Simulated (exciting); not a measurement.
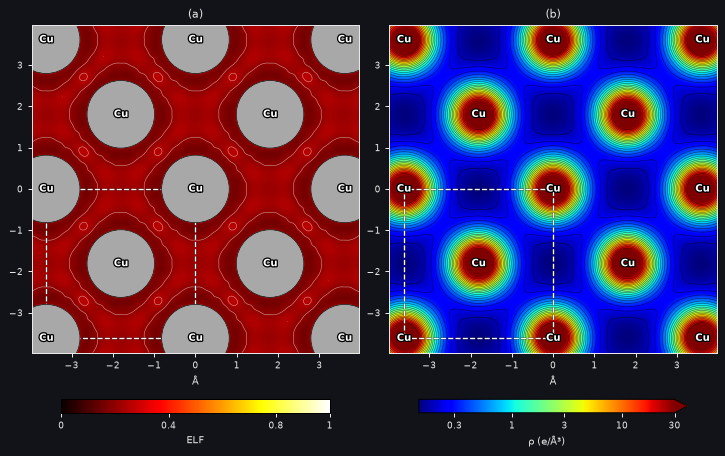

The picture shows: Cu. (a) ELF; (b) electron density on the (100) plane of the conventional cell. Grey discs cover the atomic cores in the ELF map.

Space group Fm-3m.

Theory: exciting Kohn-Sham DFT of a periodic cell, LDA-VWN with D2, all-electron LAPW+lo, shipped species files in exciting.

The calculation treats all electrons.

Q: What does the map show?

A: Atoms in the plane: Cu.
Cu–Cu (2.56 Å): the density is about 0.27 e/Å³ at the midpoint; the ELF is about 0.25 at the midpoint: no shared electron pair shows on this line.
Between the atoms the lowest density in this plane is 0.14 e/Å³.

Time and hardware: the LDA-VWN+D2 single point behind this took 38 s of wall time on one thread of Arm Neoverse V1. The host was shared with other jobs, which can slow a run.
